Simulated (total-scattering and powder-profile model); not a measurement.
# Sr₂FeO₄: the same G(r) from short and from long data

Sr₂FeO₄, tetragonal, space group I4/mmm (No. 139), with a = 3.840 Å and c = 12.382 Å (computed by DFT). G(r) was computed from the structure for neutrons, with the data cut at Q = 8, 12 and 25 Å⁻¹.

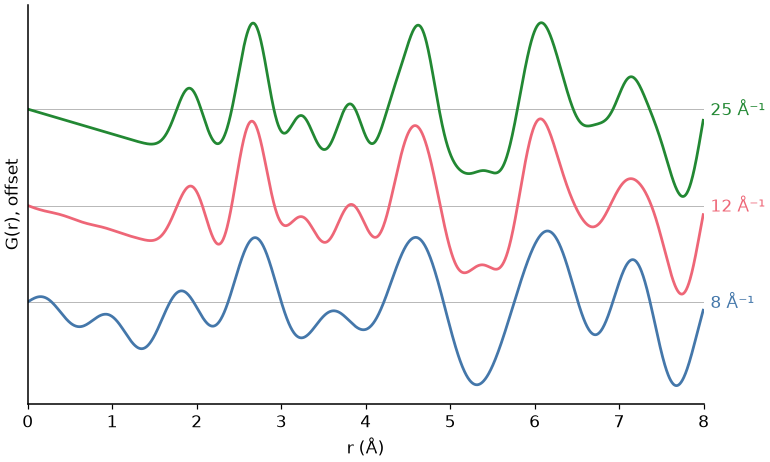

Two distances can be told apart only if they differ by about π/Q_max, which is 0.39 Å at 8 Å⁻¹ and 0.13 Å at 25 Å⁻¹. Thermal motion sets another limit: the pairs at the first distance alone give a peak about 0.39 Å wide, however far the data go. The cut also leaves ripples around every peak, with a period of about 2π/Q_max, 0.79 Å in the lowest curve. They are no distances, though they look like small peaks. Whether Sr₂FeO₄ takes this structure at room conditions isn't tested here.
